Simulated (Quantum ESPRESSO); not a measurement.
**Run report: Ta2InSe4, geometry relaxation (part 1 of 3)**

The run: geometry relaxation of Ta2InSe4 (slab, 7 atoms in the cell). Method and program: Kohn-Sham DFT of a periodic cell, PBE with D3, SSSP 1.3 efficiency PBE, no spin polarisation (Quantum ESPRESSO 7.5).

The structure derives from a Materials Project entry.

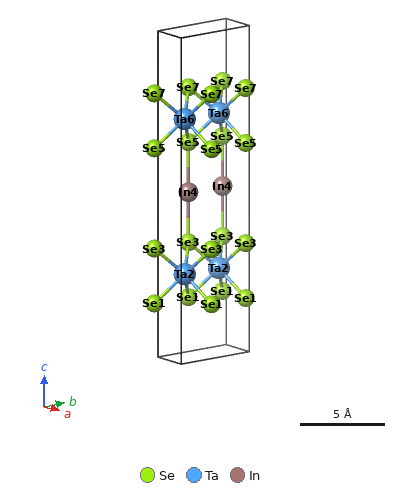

Fig. 1: The starting structure (ball-and-stick view of the 1 × 2 repeat of the cell, with the vacuum cut short, seen slightly off an axis; bonded neighbours outside the cell are drawn too; atoms are numbered from 1 in the order of the input).

### Input file
```
&CONTROL
  calculation = 'relax'
  prefix = 'pwscf'
  outdir = './tmp'
  pseudo_dir = './pseudo'
  tprnfor = .true.
  disk_io = 'low'
  nstep = 30
  forc_conv_thr = 0.001
  etot_conv_thr = 0.0001
  max_seconds = 2720
/
&SYSTEM
  ibrav = 0
  nat = 7
  ntyp = 5
  ecutwfc = 55
  ecutrho = 440
  nbnd = 42
  occupations = 'smearing'
  smearing = 'mv'
  degauss = 0.00999582
  vdw_corr = 'grimme-d3'
  dftd3_version = 3
/
&ELECTRONS
  conv_thr = 1.4d-07
  electron_maxstep = 150
  mixing_beta = 0.3
  mixing_mode = 'local-TF'
  tqr = .true.
/
&IONS
  upscale = 10
  ion_dynamics = 'bfgs'
/
ATOMIC_SPECIES
Se    78.9710 Se_pbe_v1.uspp.F.UPF
Ta   180.9479 Ta_pbe_v1.uspp.F.UPF
In   114.8180 In.pbe-dn-rrkjus_psl.0.2.2.UPF
Se9   78.9710 Se_pbe_v1.uspp.F.UPF
Ta9  180.9479 Ta_pbe_v1.uspp.F.UPF
CELL_PARAMETERS angstrom
   3.4409792069    0.0000000000    0.0000000000
  -1.7204896035    2.9799754070    0.0000000000
   0.0000000000    0.0000000000   27.6584868068
ATOMIC_POSITIONS crystal
Se9    0.3333333300    0.6666666600    0.2711645092  0 0 0
Ta9    0.6666666700    0.3333333400    0.3310121583  0 0 0
Se9    0.3333333300    0.6666666600    0.3908598074  0 0 0
In     0.3333333300    0.6666666600    0.5000000000
Se     0.3333333300    0.6666666600    0.6091401926
Ta     0.6666666700    0.3333333400    0.6689878417
Se     0.3333333300    0.6666666600    0.7288354908
K_POINTS automatic
6 6 1 0 0 0
```

### File pp_density.in
```
&INPUTPP
  prefix = 'pwscf'
  outdir = './tmp'
  filplot = 'density.dat'
  plot_num = 0
/
&PLOT
  nfile = 1
  filepp(1) = 'density.dat'
  iflag = 3
  output_format = 6
  fileout = 'density.cube'
/
```

### File pp_potential.in
```
&INPUTPP
  prefix = 'pwscf'
  outdir = './tmp'
  filplot = 'potential.dat'
  plot_num = 11
/
&PLOT
  nfile = 1
  filepp(1) = 'potential.dat'
  iflag = 3
  output_format = 6
  fileout = 'potential.cube'
/
```

Launched with:
```bash
OMP_NUM_THREADS=1 mpirun -n 2 pw.x -nk 2 -in pw.in > pw.out
OMP_NUM_THREADS=1 mpirun -n 1 pp.x -in pp_density.in > pp_density.out
OMP_NUM_THREADS=1 mpirun -n 1 pp.x -in pp_potential.in > pp_potential.out
```

### Log
```
This program is part of the open-source Quantum ESPRESSO suite
     for quantum simulation of materials; please cite
         "P. Giannozzi et al., J. Phys.:Condens. Matter 21 395502 (2009);
         "P. Giannozzi et al., J. Phys.:Condens. Matter 29 465901 (2017);
         "P. Giannozzi et al., J. Chem. Phys. 152 154105 (2020);
          URL
     in publications or presentations arising from this work. More details at

     file In.pbe-dn-rrkjus_psl.0.2.2.UPF: wavefunction(s)  5S renormalized
     Message from routine setup:
     using ibrav=0 with symmetry is DISCOURAGED, use correct ibrav instead

     K-points division:     npool     =       2
     Subspace diagonalization in iterative solution of the eigenvalue problem:
     a serial algorithm will be used

     G-vector sticks info
     --------------------
     sticks:   dense  smooth     PW     G-vecs:    dense   smooth      PW
     Sum        1285     649    199               298621   105691   17001

     Using Slab Decomposition

     bravais-lattice index     =            0
     lattice parameter (alat)  =       6.5025  a.u.
     unit-cell volume          =    1913.9022 (a.u.)^3
     number of atoms/cell      =            7
     number of atomic types    =            5
     number of electrons       =        63.00
     number of Kohn-Sham states=           42
     kinetic-energy cutoff     =      55.0000  Ry
     charge density cutoff     =     440.0000  Ry
     scf convergence threshold =      1.4E-07
     mixing beta               =       0.3000
     number of iterations used =            8  local-TF  mixing
     energy convergence thresh.=      1.0E-04
     force convergence thresh. =      1.0E-03
     Exchange-correlation= SLA  PW   PBE  PBE
                           (   1   4   3   4   0   0   0)
     nstep                     =           30

     celldm(1)=   6.502508  celldm(2)=   0.000000  celldm(3)=   0.000000
     celldm(4)=   0.000000  celldm(5)=   0.000000  celldm(6)=   0.000000

     crystal axes: (cart. coord. in units of alat)
               a(1) = (   1.000000   0.000000   0.000000 )
               a(2) = (  -0.500000   0.866025   0.000000 )
               a(3) = (   0.000000   0.000000   8.037970 )

     reciprocal axes: (cart. coord. in units 2 pi/alat)
               b(1) = (  1.000000  0.577350 -0.000000 )
               b(2) = (  0.000000  1.154701  0.000000 )
               b(3) = (  0.000000 -0.000000  0.124410 )

     PseudoPot. # 1 for Se read from file:
     Se_pbe_v1.uspp.F.UPF
     Pseudo is Ultrasoft + core correction, Zval =  6.0
     Generated by new atomic code, or converted to UPF format
     Using radial grid of  877 points,  6 beta functions with:
                l(1) =   0
                l(2) =   0
                l(3) =   1
                l(4) =   1
                l(5) =   2
                l(6) =   2
     Q(r) pseudized with  8 coefficients,  rinner =    1.300   1.300   1.300
                                                       1.300   1.300

     PseudoPot. # 2 for Ta read from file:
     Ta_pbe_v1.uspp.F.UPF
     Pseudo is Ultrasoft + core correction, Zval = 13.0
     Generated by new atomic code, or converted to UPF format
     Using radial grid of  921 points,  7 beta functions with:
                l(1) =   0
                l(2) =   0
                l(3) =   1
                l(4) =   1
                l(5) =   2
                l(6) =   2
                l(7) =   3
     Q(r) pseudized with  6 coefficients,  rinner =    1.300   1.300   1.300
                                                       1.300   1.300   1.300
                                                       1.300

     PseudoPot. # 3 for In read from file:
     In.pbe-dn-rrkjus_psl.0.2.2.UPF
     Pseudo is Ultrasoft + core correction, Zval = 13.0
     Generated using "atomic" code by A. Dal Corso  v.5.0.99 svn rev. 10869
     Using radial grid of 1241 points,  6 beta functions with:
                l(1) =   0
                l(2) =   0
                l(3) =   1
                l(4) =   1
                l(5) =   2
                l(6) =   2
     Q(r) pseudized with 0 coefficients

     PseudoPot. # 4 for Se read from file:
     Se_pbe_v1.uspp.F.UPF
     Pseudo is Ultrasoft + core correction, Zval =  6.0
     Generated by new atomic code, or converted to UPF format
     Using radial grid of  877 points,  6 beta functions with:
                l(1) =   0
                l(2) =   0
                l(3) =   1
                l(4) =   1
                l(5) =   2
                l(6) =   2
     Q(r) pseudized with  8 coefficients,  rinner =    1.300   1.300   1.300
                                                       1.300   1.300

     PseudoPot. # 5 for Ta read from file:
     Ta_pbe_v1.uspp.F.UPF
     Pseudo is Ultrasoft + core correction, Zval = 13.0
     Generated by new atomic code, or converted to UPF format
     Using radial grid of  921 points,  7 beta functions with:
                l(1) =   0
                l(2) =   0
                l(3) =   1
                l(4) =   1
                l(5) =   2
                l(6) =   2
                l(7) =   3
     Q(r) pseudized with  6 coefficients,  rinner =    1.300   1.300   1.300
                                                       1.300   1.300   1.300
                                                       1.300

     atomic species   valence    mass     pseudopotential
     Se                6.00    78.97100     Se( 1.00)
     Ta               13.00   180.94790     Ta( 1.00)
     In               13.00   114.81800     In( 1.00)
     Se9               6.00    78.97100     Se( 1.00)
     Ta9              13.00   180.94790     Ta( 1.00)

      6 Sym. Ops. (no inversion) found

   Cartesian axes

     site n.     atom                  positions (alat units)
         1        Se9    tau(   1) = (  -0.0000000   0.5773503   2.1796121  )
         2        Ta9    tau(   2) = (   0.5000000   0.2886751   2.6606657  )
         3        Se9    tau(   3) = (  -0.0000000   0.5773503   3.1417193  )
         4        In     tau(   4) = (  -0.0000000   0.5773503   4.0189849  )
         5        Se     tau(   5) = (  -0.0000000   0.5773503   4.8962504  )
         6        Ta     tau(   6) = (   0.5000000   0.2886751   5.3773040  )
         7        Se     tau(   7) = (  -0.0000000   0.5773503   5.8583576  )

     --------------------------------------------
     DFT-D3 Dispersion Correction (3-body terms):
     --------------------------------------------
       Reference C6 values for interpolation:

         atom   Coordination number   C6
         Se         0.000           427.35
         Se         0.990           427.57
         Se         1.981           421.05
         Se9        0.000           427.35
         Se9        0.990           427.57
         Se9        1.981           421.05
         In         0.000          1515.48
         In         0.963          1357.98
         In         1.938           855.83
         In         2.935           621.66
         Ta         0.000          2327.65
         Ta         1.946          1319.50
         Ta         2.899           917.54
         Ta9        0.000          2327.65
         Ta9        1.946          1319.50
         Ta9        2.899           917.54

       Values used:

         atom   Coordination number  R0_AB[au]  C6      C8
         Se9        3.676            3.332    421.05  29958.36
         Ta9        9.400            3.872    917.54 163439.10
         Se9        4.417            3.332    421.05  29958.36
         In         4.349            4.027    621.66  91928.86
         Se         4.417            3.332    421.05  29958.36
         Ta         9.400            3.872    917.54 163439.10
         Se         3.676            3.332    421.05  29958.36

         Molecular C6 ( Ry / a.u.^6 ) =     28021.66

     number of k points=     7  Marzari-Vanderbilt smearing, width (Ry)=  0.0100
                       cart. coord. in units 2pi/alat
        k(    1) = (   0.0000000   0.0000000   0.0000000), wk =   0.0555556
        k(    2) = (   0.0000000   0.1924501   0.0000000), wk =   0.3333333
        k(    3) = (   0.0000000   0.3849002   0.0000000), wk =   0.3333333
        k(    4) = (   0.0000000  -0.5773503   0.0000000), wk =   0.1666667
        k(    5) = (   0.1666667   0.2886751   0.0000000), wk =   0.3333333
        k(    6) = (   0.1666667   0.4811252   0.0000000), wk =   0.6666667
        k(    7) = (   0.3333333   0.5773503   0.0000000), wk =   0.1111111

     Dense  grid:   298621 G-vectors     FFT dimensions: (  45,  45, 360)

     Smooth grid:   105691 G-vectors     FFT dimensions: (  32,  32, 250)
     Real space treatment of Q(r)

     Initializing real-space augmentation for DENSE grid
     Message from routine real_space_q:
     integrated real space q too different from target q
     Largest difference:   0.000026 for atom type # 1

     Initial potential from superposition of free atoms

     starting charge      62.9938, renormalised to      63.0000

     negative rho (up, down):  1.880E-01 0.000E+00
     Starting wfcs are   51 randomized atomic wfcs

     Self-consistent Calculation

     iteration #  1     ecut=    55.00 Ry     beta= 0.30
     Davidson diagonalization with overlap
     ethr =  1.00E-02,  avg # of iterations =  2.6

     Threshold (ethr) on eigenvalues was too large:
     Diagonalizing with lowered threshold

     Davidson diagonalization with overlap
     ethr =  9.77E-04,  avg # of iterations =  1.3

     negative rho (up, down):  1.900E-01 0.000E+00

     total energy              =    -603.54024027 Ry
     estimated scf accuracy    <       0.63710227 Ry

     iteration #  2     ecut=    55.00 Ry     beta= 0.30
     Davidson diagonalization with overlap
     ethr =  1.01E-03,  avg # of iterations =  1.0

     negative rho (up, down):  1.972E-01 0.000E+00

     total energy              =    -603.47429487 Ry
     estimated scf accuracy    <       0.37729689 Ry

     iteration #  3     ecut=    55.00 Ry     beta= 0.30
     Davidson diagonalization with overlap
     ethr =  5.99E-04,  avg # of iterations =  2.4

     negative rho (up, down):  1.989E-01 0.000E+00

     total energy              =    -603.49197811 Ry
     estimated scf accuracy    <       0.04991354 Ry

     iteration #  4     ecut=    55.00 Ry     beta= 0.30
     Davidson diagonalization with overlap
     ethr =  7.92E-05,  avg # of iterations =  4.9

     negative rho (up, down):  1.986E-01 0.000E+00

     total energy              =    -603.49394903 Ry
     estimated scf accuracy    <       0.00662030 Ry

     iteration #  5     ecut=    55.00 Ry     beta= 0.30
     Davidson diagonalization with overlap
     ethr =  1.05E-05,  avg # of iterations =  5.9

     negative rho (up, down):  1.999E-01 0.000E+00

     total energy              =    -603.49318240 Ry
     estimated scf accuracy    <       0.01236637 Ry

     iteration #  6     ecut=    55.00 Ry     beta= 0.30
     Davidson diagonalization with overlap
     ethr =  1.05E-05,  avg # of iterations =  2.0

     negative rho (up, down):  1.997E-01 0.000E+00

     total energy              =    -603.49420517 Ry
     estimated scf accuracy    <       0.00488246 Ry

     iteration #  7     ecut=    55.00 Ry     beta= 0.30
     Davidson diagonalization with overlap
     ethr =  7.75E-06,  avg # of iterations =  2.0

     negative rho (up, down):  1.991E-01 0.000E+00

     total energy              =    -603.49400472 Ry
     estimated scf accuracy    <       0.00346301 Ry

     iteration #  8     ecut=    55.00 Ry     beta= 0.30
     Davidson diagonalization with overlap
     ethr =  5.50E-06,  avg # of iterations =  1.9

     negative rho (up, down):  1.994E-01 0.000E+00

     total energy              =    -603.49407799 Ry
     estimated scf accuracy    <       0.00044438 Ry

     iteration #  9     ecut=    55.00 Ry     beta= 0.30
     Davidson diagonalization with overlap
     ethr =  7.05E-07,  avg # of iterations =  4.3

     negative rho (up, down):  1.995E-01 0.000E+00

     total energy              =    -603.49405901 Ry
     estimated scf accuracy    <       0.00072032 Ry

     iteration # 10     ecut=    55.00 Ry     beta= 0.30
     Davidson diagonalization with overlap
     ethr =  7.05E-07,  avg # of iterations =  3.7

     negative rho (up, down):  1.992E-01 0.000E+00

     total energy              =    -603.49408265 Ry
     estimated scf accuracy    <       0.00048002 Ry

[... 87 further cycles ...]
     iteration #  3     ecut=    55.00 Ry     beta= 0.30
     Davidson diagonalization with overlap
     ethr =  9.98E-09,  avg # of iterations =  4.7

     negative rho (up, down):  1.990E-01 0.000E+00

     total energy              =    -603.49499421 Ry
     estimated scf accuracy    <       0.00000267 Ry

     iteration #  4     ecut=    55.00 Ry     beta= 0.30
     Davidson diagonalization with overlap
     ethr =  4.24E-09,  avg # of iterations =  1.4

     negative rho (up, down):  1.990E-01 0.000E+00

     total energy              =    -603.49499444 Ry
     estimated scf accuracy    <       0.00000008 Ry
```

Cost: the PBE+D3 relaxation behind this (7 atoms in its input) needed 12 min on 2 MPI ranks of Arm Neoverse V1. The host was shared with other jobs.
